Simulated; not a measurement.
# Bands by layer and vacuum level of bilayer T-TiBr2, part 2 of 3

Aim: the bands that angle-resolved photoemission would see on bilayer T-TiBr2, and the vacuum level.

DFT, r2SCAN, plane-wave PAW, default files, scalar-relativistic (the session's first sound run).

So far, work function, upper face (eV): step 3 (relaxation) 3.96.

### 4. Layer-resolved bands, DOS and potential

The main run: bands along the zone's path, each state's share in the top and middle regions, the DOS and the planar potential.

input.yaml reads:

```yaml
crystal:
  lattice:
    - [3.6289999998, 0.0, 0.0]
    - [-1.8144999999, 3.1428061902, 0.0]
    - [0.0, 0.0, 24.738]
  atoms:
    - { symbol: Br, position: [0.3333333333, 0.6666666667, 0.6979922461] }
    - { symbol: Ti, position: [0.0, 0.0, 0.6319997332], spin: -0.6 }
    - { symbol: Br, position: [0.6666666667, 0.3333333333, 0.5661785716] }
    - { symbol: Br, position: [0.3333333333, 0.6666666667, 0.4338202988] }
    - { symbol: Ti, position: [0.0, 0.0, 0.3680003989], spin: 0.6 }
    - { symbol: Br, position: [0.6666666667, 0.3333333333, 0.3020087513] }
magnetization:
  spin_polarized: true
kpoints:
  mp_grid: { grid: [12, 12, 1] }
scf:
  occupations: { method: fermi_dirac, width: 0.02 }
  n_extra_bands: 8
hamiltonian:
  xc: r2scan
  pseudopotentials: { kind: paw }
output:
  forces: true
  write_potential: true
  volumetric_format: []
  efg: { contact_densities: true }
  dos:
    projected: true
    de: 0.05
    e_range: [-30, 12]
    method: { smearing: { sigma: 0.12, scheme: gaussian } }
  eigenstates:
    kpoints:
      - [0.33333333, 0.33333333, 0.0]
      - [0.31666667, 0.31666667, 0.0]
      - [0.3, 0.3, 0.0]
      - [0.28333333, 0.28333333, 0.0]
      - [0.26666667, 0.26666667, 0.0]
      - [0.25, 0.25, 0.0]
      # [... 40 more points ...]
      - [0.36666667, 0.26666667, 0.0]
      - [0.35, 0.3, 0.0]
    e_range: [-8.0, 6.0]
    unfold:
      supercell_matrix: [[1, 0, 0], [0, 1, 0], [0, 0, 1]]
      layers:
        axis: 3
        edges: [0.141483, 0.401589, 0.450794, 0.549206, 0.598411, 0.858517]
```

The run is started by

```
$ dft run input.yaml --threads 4 --pin off --max-ram 8192MiB --backend cpu --events-out ev --progress --plain --runs-dir out
```

Numbers of over 12 decimals in the logs are rounded to 6 here.

Log:

```text
[...]
Crystal: 6 atoms, lattice volume = 282.143 Å³
Basis set: ecut = 500 eV, 7291 PW (Γ), exchange–correlation on 108×108×768 points (64 copies of the dense FFT grid, shifted against one another)
Bands: 34, of which v1, the nominal top of the filled ones, is band 26 counted from 1 (25 counted from 0)
Symmetry: 6 space group operations
[...]
k-points: 19 of 144 (time reversal used)
[...]
Starting moments: Σ|m| = 1.2 μB on 2 of 6 sites
[...]
SCF iter   2: F=—  HF=-16186.987467 eV  |F-HF|=—  |Δ(HF+E_count)|=   5.14e-2  Δρ=7.37e-3 (↑7.37e-3 ↓7.37e-3)  dr2=5.30e-1  dr2_τ=4.44e-3  dr2_m=3.26e-2  M=-0.000 μB ∫|m|=1.542 μB  β_m=0.30  ethr=1.79e-3  ⟨swp⟩=3.1  Hψ=2330  notcnv=0  κ⁻¹=1.0e0(r=1)
[...]
spin=Collinear: LDOS preconditioning applied to the charge; magnetization (m = ρ↑ − ρ↓) channel mixes plain (no charge-response kernel on spin).
SCF iter   3: F=—  HF=-16187.178483 eV  |F-HF|=—  |Δ(HF+E_count)|=   1.91e-1  Δρ=5.88e-3 (↑5.88e-3 ↓5.88e-3)  dr2=1.47e-1  dr2_τ=2.23e-3  dr2_m=4.52e-2  M=-0.000 μB ∫|m|=1.771 μB  β_m=0.30  ethr=1.02e-3  ⟨swp⟩=2.5  Hψ=2260  notcnv=0  defer=40  κ⁻¹=3.2e-1(r=2)
[...]
SCF iter  21: F=-16188.081912 eV  HF=-16188.081912 eV  |F-HF|=2.03e-9  |Δ(HF+E_count)|=   8.33e-8  Δρ=3.25e-7 (↑3.25e-7 ↓3.10e-7)  dr2=3.26e-10  dr2_τ=7.52e-12  dr2_m=6.24e-11  M=-0.000 μB ∫|m|=4.101 μB  ethr=1.99e-11  ⟨swp⟩=11.2  Hψ=9844  notcnv=0
SCF 1 converged in 21 iterations: F = -16188.081912 eV  dr2 = 3.26e-10
[...]
Symmetry: 2 space group operations
k-points: 43 of 144 (time reversal used)
[...]
SCF iter   4: F=—  HF=-16188.081902 eV  |F-HF|=—  |Δ(HF+E_count)|=   2.60e-2  Δρ=7.89e-5 (↑7.89e-5 ↓5.85e-5)  dr2=1.15e-4  dr2_τ=5.72e-7  dr2_m=5.64e-6  M=0.003 μB ∫|m|=4.101 μB  ethr=1.92e-6  ⟨swp⟩=1.0  Hψ=7619  notcnv=0
an SCF along what the orbitals of the run's state read of its open shells (or to have them read: on a GPU, or by another smearing), with 4 of the crystal's symmetry operations given up (43 k-points in place of 19), reached no lower state that the run goes on to. This is no proof of a minimum
[...]
this state was not tested for a lower state beside it, because the mixer in use, unlike msr1, does not test its closes by its own steps (another_mixer; see scf.mixing.algorithm and scf.lower_state_search)
[...]
SCF converged after 21 iterations
Magnetization: -0.0000 μB (26.0000 up, 26.0000 down)
Absolute magnetization: 4.0991 μB (∫|ρ↑−ρ↓|, with the PAW one-centre terms)
[...]
Per-site moments (μB) at R_I (Å): [(-0.012259, 1.095652), (-1.534040, 1.094579), (-0.012595, 1.094579), (0.012595, 1.094571), (1.534027, 1.094571), (0.012259, 1.095647)]
Free energy (F): -16188.081912 eV
[...]
Internal energy: -16188.076854 eV  (E = F + TS)
E sigma→0 (E₀):  -16188.079383 eV
Entropy (-TS):   -0.005058 eV (-0.843 meV/atom)
Fermi energy:    2.298805 eV
[...]
--- Forces (eV/Å), atoms counted from 1 ---
  atom   1  Br     0.00000000    -0.00000000     0.01257062
  atom   2  Ti     0.00000000    -0.00000000     0.02688189
  atom   3  Br     0.00000000     0.00000000     0.02583424
  atom   4  Br    -0.00000000    -0.00000000    -0.02565345
  atom   5  Ti    -0.00000000     0.00000000    -0.02691715
  atom   6  Br     0.00000000     0.00000000    -0.01271606
  max |Σ_I F_I| component: 9.37e-8 eV/Å
[...]
atom   1  Br V_zz =    +4.293725   η = 0.0000   by run symmetry: allowed
            electrostatic potential = -4901.609989 V   contact ρ = 292997.943266 e/Å³   contact ρ_s (e/Å³): all electrons -0.000889, valence -0.000392
  atom   2  Ti V_zz =    +1.648329   η = 0.0000   by run symmetry: allowed
[...]
atom   3  Br V_zz =    +3.987331   η = 0.0000   by run symmetry: allowed
[...]
atom   4  Br V_zz =    +3.986504   η = 0.0000   by run symmetry: allowed
[...]
atom   5  Ti V_zz =    +1.648883   η = 0.0000   by run symmetry: allowed
[...]
atom   6  Br V_zz =    +4.293251   η = 0.0000   by run symmetry: allowed
[...]
--- Band table (eV; the first three rows and the last of 38) ---
  k-point 0 ↑: bands = [... 22 lower, -1.0745, -1.0745, 1.4427, 1.4427, 1.8556, 3.5705, 4.0828, 4.0828, ... 4 higher]
  k-point 1 ↑: bands = [... 22 lower, -1.2372, -1.1601, 1.4433, 1.5373, 1.9252, 3.6073, 3.9719, 4.0767, ... 4 higher]
  k-point 2 ↑: bands = [... 22 lower, -1.4941, -1.3715, 1.3498, 1.7569, 2.1117, 3.5628, 3.8599, 4.1019, ... 4 higher]
  k-point 18 ↓: bands = [... 22 lower, -2.6900, -2.6899, 2.0444, 2.0480, 2.4464, 4.3552, 4.3599, 4.3927, ... 4 higher]
```

The job ended after 4 min (4 threads of Arm Neoverse V2, shared host; peak memory 2.6 GiB).

Numbers from this step:

| Item | Value |
| --- | --- |
| free energy | -16188.0819 eV |
| energy at zero smearing | -16188.0794 eV |
| smearing term TS | 0.005058 eV |
| Fermi energy | 2.299 eV |
| absolute magnetization | 4.099 μB |
| site moments | -0.01226, -1.534, -0.01260, 0.01260, 1.534, 0.01226 μB |
| share of occupied states in no projected shell | 0.0069 of the occupied states in the window |
| DOS at the Fermi level | 3.625 states/eV/cell |
| work function, upper face | 3.884 eV |
| work function, lower face | 3.884 eV |

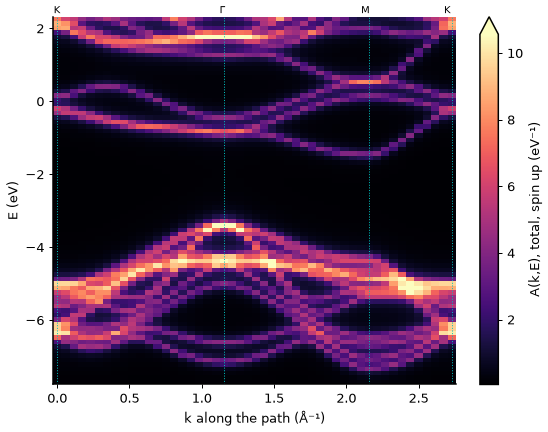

A(k,E), total, spin up over k along the path and E. Zero: Fermi level.

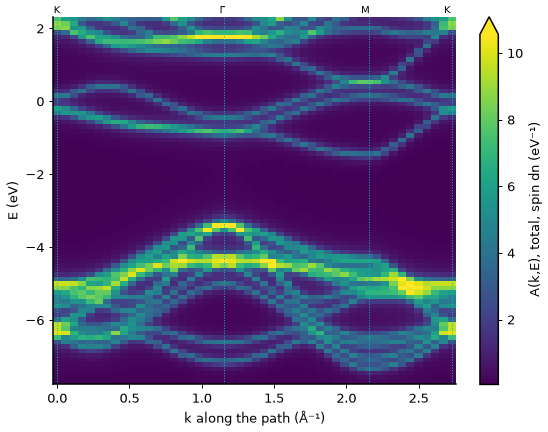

A(k,E), total, spin dn over k along the path and E. Zero: Fermi level.

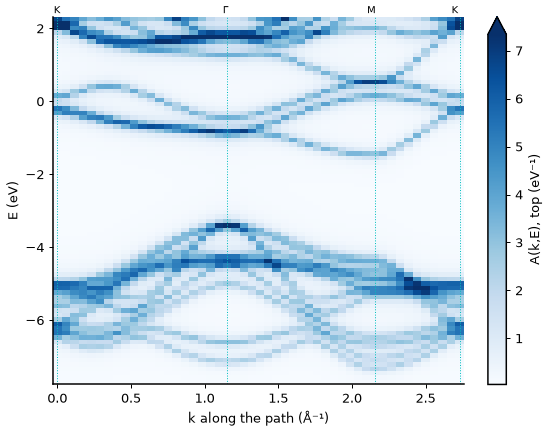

A(k,E), top over k along the path and E. Zero: Fermi level.

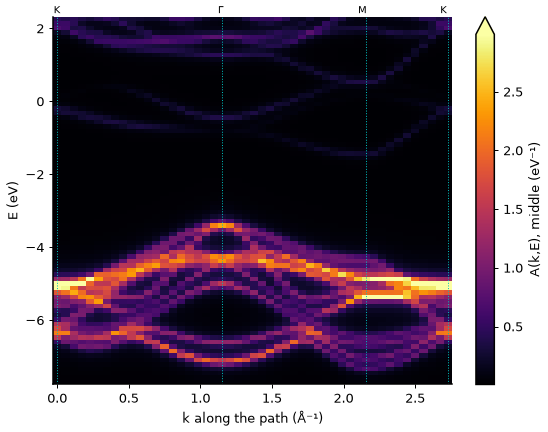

A(k,E), middle over k along the path and E. Zero: Fermi level.

Peaks of A(k,E) at the labelled points: for each region the eleven nearest the zero at most, each over 6 % of that point's highest, and the highest may be left out; weight and spread sum the levels within three half widths or 0.3 eV, so near peaks share levels. Peaks of the spectral function, the first 40 of 80 rows:

```csv
point,weight on,E (eV),A (1/eV),weight near the peak,rms spread of levels (eV)
K,total,-6.34,20.44,12,0.137
K,total,-6.16,21.43,10,0.11
K,total,-5.62,10.62,4,0.096
K,total,-5.42,11.5,8,0.191
K,total,-5.16,19.73,10,0.159
K,total,-5,19.35,8,0.087
K,total,-0.26,16.14,4,0.002
K,total,0.14,8.617,2,0
K,total,2.08,24.51,10,0.119
K,total,2.3,18.58,10,0.119
K,top,-6.32,5.761,3.42,0.139
K,top,-6.1,6.058,2.915,0.109
K,top,-5.62,3.221,1.113,0.096
K,top,-5.42,3.121,2.492,0.193
K,top,-5.16,6.585,3.079,0.149
K,top,-5,5.927,2.582,0.088
K,top,-0.26,7.396,1.833,0.002
K,top,0.14,3.947,0.917,0
K,top,2.08,10.94,4.492,0.119
K,top,2.3,8.413,4.492,0.119
K,middle,-6.36,2.154,1.083,0.126
K,middle,-6.16,1.934,0.895,0.105
K,middle,-5.6,1.005,0.363,0.096
K,middle,-5.42,1.231,1.073,0.178
K,middle,-5.16,3.452,1.67,0.137
K,middle,-5,3.646,1.482,0.085
K,middle,-0.26,0.412,0.103,0.002
K,middle,2.06,0.896,0.321,0.118
K,middle,2.3,0.513,0.321,0.118
Γ,total,-7.12,8.137,2,0
Γ,total,-6.6,8.238,2,0
Γ,total,-5.02,8.709,2,0
Γ,total,-4.46,21.59,10,0.076
Γ,total,-4.32,27.52,10,0.076
Γ,total,-3.4,28.93,8,0.027
Γ,total,-0.86,16.27,4,0
Γ,total,-0.44,8.627,2,0
Γ,total,1.28,8.754,2,0
Γ,total,1.8,31.51,8,0.012
Γ,top,-7.12,2.502,0.611,0
```

The DOS has structure finer than the step of the table below, so its rows give means over 2 eV, whole bins alone (the curve runs from -19.8 to 2.08 eV). Peaks (eV: height): total -17.2: 18.5, -6.4: 9.33, -4.5: 12.3, 1.8: 10.1; Br 4p -6.4: 8.09, -4.5: 11.0; Ti 3d -4.8: 1.17, 0.4: 3.93, 1.3: 2.72, 1.8: 8.29; Ti 4s -17.7: 0.624, -6.6: 0.607; Ti 4p* -6.4: 0.124, -4.5: 0.120, 1.3: 0.196, 1.8: 0.446.

* holds the states left over by the projection beside any projected weight of its own. Table of DOS by E, zero at the Fermi level; means over each step; values in states/eV/cell:

```csv
E (eV),total,Br 4p,Ti 3d,Ti 4s,Ti 4p*,Br 4s
-18,3.95,0.0201,0.117,0.234,0.00947,3.56
-16,0.0548,2.0e-4,0.00214,2.9e-4,1.3e-4,0.0520
-14,0,0,0,0,0,0
-12,0,0,0,0,0,0
-10,0,0,0,0,0,0
-8,0.295,0.227,0.0258,0.0366,0.00170,0.00395
-6,6.58,5.70,0.491,0.235,0.0741,0.0783
-4,5.13,4.62,0.419,0.0138,0.0479,0.0228
-2,0.427,0.0330,0.381,0.00144,0.0102,0.00131
0,2.88,0.206,2.61,0.0127,0.0524,0.00192
```

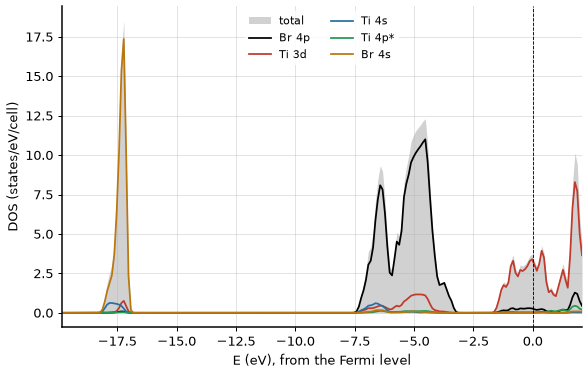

DOS against E.

Simulated valence spectra by photon energy, shown to 13 eV, since a deeper line would dwarf them at some energies; the 100 % can be that line's tail at the edge; this run's widths, added to any smearing of the DOS itself: Gaussian 0.2 eV, Lorentzian 0.2 eV plus 0.05 an eV of depth. Table of intensity by binding energy, zero at the Fermi level; values in % of the maximum within 13 eV:

```csv
binding energy (eV),21.2 eV,40.8 eV,150 eV,1486.7 eV,8047.8 eV
-1,0.985,2.60,2.60,0.687,0.735
0,13.7,56.4,55.2,4.20,2.66
1,18.1,73.6,72.1,5.75,3.81
2,3.01,6.09,6.07,2.41,2.45
3,6.22,6.55,6.59,6.21,6.32
4,41.7,38.8,38.7,42.0,41.8
5,97.7,98.4,98.2,97.0,96.8
6,52.3,50.0,50.4,53.2,54.2
7,28.4,26.7,28.0,30.9,33.1
8,4.38,4.28,4.56,4.83,5.42
9,1.77,1.80,2.05,2.13,2.69
10,0.998,1.08,1.37,1.41,2.10
11,0.649,0.771,1.15,1.18,2.09
12,-,0.631,1.16,1.20,2.46
```

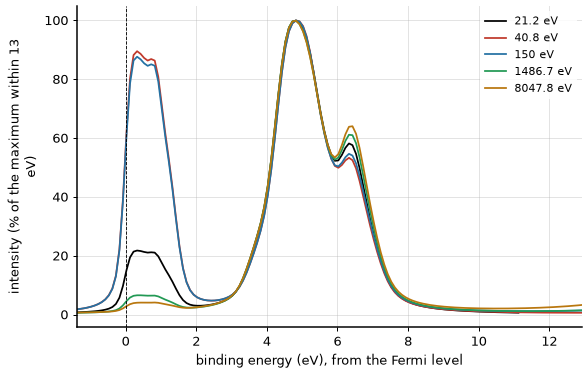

Intensity, plotted against binding energy.

Maxima picked by a test of local sharpness, so broad peaks and shoulders can be missing; peaks within 0.45 eV of a curve's cut are left out. Valence peaks, by row:

```csv
photon energy (eV),binding energy (eV),height (% of the maximum within 13 eV),main shell,its share (%)
21.2,6.35,58.29,Br 4p,95.41
21.2,4.8,100,Br 4p,93.27
21.2,0.3,21.76,Ti 3d,84.46
40.8,17.3,14.82,Br 4s,64.38
40.8,6.35,53.3,Br 4p,75.8
40.8,4.85,100,Br 4p,67.92
40.8,0.75,87.05,Ti 3d,97.14
40.8,0.3,89.59,Ti 3d,97.21
150,17.3,61.53,Br 4s,91.08
150,6.35,54.72,Br 4p,73.68
150,4.85,100,Br 4p,67.69
150,0.75,85.26,Ti 3d,96.93
150,0.3,87.71,Ti 3d,97.04
1487,17.3,65.77,Br 4s,98.31
1487,6.35,61.38,Br 4p,95
1487,4.8,100,Br 4p,97.66
8048,17.3,177.3,Br 4s,99.18
8048,6.4,64.3,Br 4p,89.65
8048,4.8,100,Br 4p,96.65
```

The planar mean, electrostatic potential oscillates, so the rows of the table below give means over windows of 2.5 Å about each position, cut where the curve ends. Its maxima inside the range that stand out by 2 % of the span (Å: eV): 8.2: -4.84, 9.9: -4.81, 12.4: 3.41, 14.8: -4.81, 16.5: -4.84. Its minima: 7.5: -11.8, 9.1: -8.76, 10.7: -11.8, 14.0: -11.8, 15.6: -8.76, 17.3: -11.8.

From the Fermi level. Planar mean, electrostatic potential against z; means over each step:

```csv
z (Å),"planar mean, electrostatic potential (eV)"
0.0,3.88
2.5,3.88
5.0,3.77
7.5,-5.88
10.0,-8.27
12.5,0.273
15.0,-8.16
17.5,-4.84
20.0,3.83
22.5,3.88
```

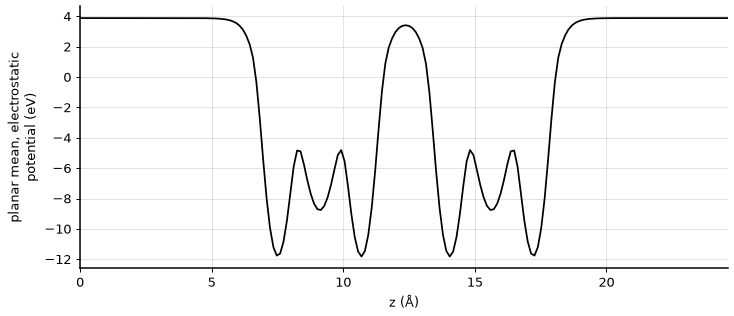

Planar mean, electrostatic potential, plotted against z.

The intensity has structure finer than the step of the table below, so its rows give means over 2 eV, whole bins alone (the curve runs from -19.8 to 1.38 eV). Peaks (eV: height): Br K-beta valence -5.1: 100.0; Br K-beta valence, E along x -5.0: 96.9; Br K-beta valence, E along y -5.0: 96.9; Br K-beta valence, E along z -5.2: 107; Br L3-N1 -17.3: 99.9.

Shapes are the site's partial DOS without matrix elements, which overweights lines from ligand s bands. Intensity against emission energy less the core level's binding energy, zero at the Fermi level; means over each step; values in % of the unpolarised maximum:

```csv
emission energy less the core level's binding energy (eV),Br K-beta valence,"Br K-beta valence, E along x","Br K-beta valence, E along y","Br K-beta valence, E along z",Br L3-N1,Ti L-alpha
-18,1.79,1.77,1.77,1.81,73.2,2.92
-16,2.42,2.40,2.40,2.44,47.4,1.76
-14,3.53,3.52,3.52,3.55,9.94,0.329
-12,5.99,5.98,5.98,6.00,3.88,0.287
-10,12.6,12.6,12.6,12.5,2.16,0.491
-8,36.5,36.7,36.7,36.1,2.08,3.08
-6,85.9,83.7,83.7,90.3,3.15,20.6
-4,75.7,76.3,76.3,74.5,1.70,18.0
-2,26.4,27.5,27.5,24.3,0.693,23.4
0,11.2,11.4,11.4,10.6,0.473,57.0
```

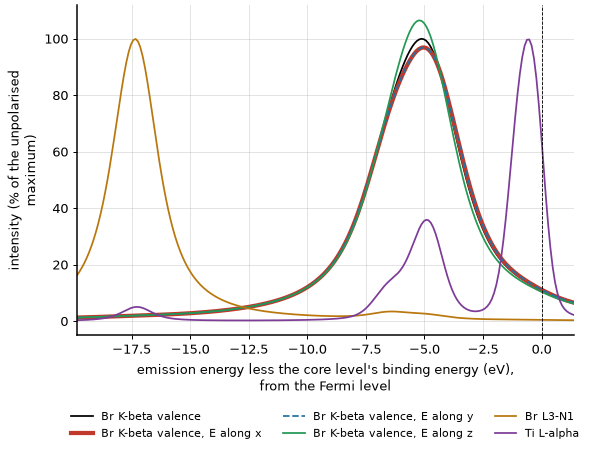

Intensity, plotted against emission energy less the core level's binding energy.

The spectra weight each projected shell by its atomic cross section (Dirac–Hartree–Slater) and angular factor, for linear light with the analyser at 54.7° from the polarisation. Broadening, on top of any smearing of the DOS itself: a Gaussian of 0.2 eV and a Lorentzian of 0.2 eV plus 0.05 times the binding energy (full widths), Fermi edge at 300 K. Each atom is damped by exp[−depth/(λ cos θ)], θ = 75° from the normal, λ from the universal curve. Curves are cut 10 eV under the photon energy, above any shell that the free atom's threshold puts out of reach, or at the lower edge of the window: 11.2 eV at 21.2 eV, 19.9 eV at 40.8 eV, 19.9 eV at 150 eV, 19.9 eV at 1486.7 eV and 19.9 eV at 8047.8 eV. A star in tables and legends marks shells that hold the states left over by the projection (0.7 % of the filled ones), a stand-in for orbitals that the files don't project on. Dipole terms alone, which is rough above 3 keV; no background, satellites or final-state effects.

Share of each shell in the spectrum's area (%), by photon energy:

```csv
shell,21.2 eV,40.8 eV,150 eV,1486.7 eV,8047.8 eV
Br 4s,0.0,4.6,22.1,32.2,57.1
Br 4p,85.3,44.1,36.2,65.2,41.9
Ti 3d,14.6,51.0,41.0,1.7,0.1
```

Cross sections used, in Mb an electron:

```csv
shell,21.2 eV,40.8 eV,150 eV,1486.7 eV,8047.8 eV
Br 4s,-,0.062,0.046,0.0013,3.9e-5
Br 4p,3.2,0.20,0.026,8.7e-4,9.9e-6
Ti 3d,2.5,2.0,0.16,9.2e-5,7.8e-8
```

Regions along c: top from 14.8 to 21.2 Å, middle from 11.2 to 13.6 Å. The middle region lies between layers and holds no atom.

States with weight above 0.08 nearest the zero at Γ of the zone, within the window kept, -7.3 to 2.4 eV (levels that the program groups as degenerate share a row):

```csv
E (eV),"weight, total","weight, top","weight, middle",spin
-0.86,2.00,0.00,0.01,up
-0.86,2.00,1.86,0.01,down
-0.44,1.00,0.00,0.04,up
-0.44,1.00,0.82,0.04,down
1.27,1.00,0.01,0.05,down
1.27,1.00,0.81,0.05,up
1.78,2.00,0.13,0.09,up
1.78,2.00,1.58,0.09,down
1.81,2.00,0.12,0.01,down
1.81,2.00,1.69,0.01,up
```

The largest force component on a free atom is 0.027 eV/Å, so the atoms are at rest for these settings too. The work function differs by 0.08 eV from that of the relaxation's coarser mesh, a measure of the mesh error. At the Fermi level the DOS is 3.63 states/eV a cell, and on the broadened curves Ti 3d holds 92 % of the total there.

(Continued in part 3 of 3.)

[Logs are printed without paths, hosts, clocks, repeated set-up lines and the standing remarks that a program may print on its own settings, such as how far it seeks lower states.]

[Hosts, paths, dates, database ids (printed as entryN), source tags and the programs' standing remarks are cut or masked in the printed files.]

[Maps of the electrostatic potential energy from the program leave out the sawtooth potential of an applied field or a dipole correction, so their vacuum need not be flat; work functions include it.]
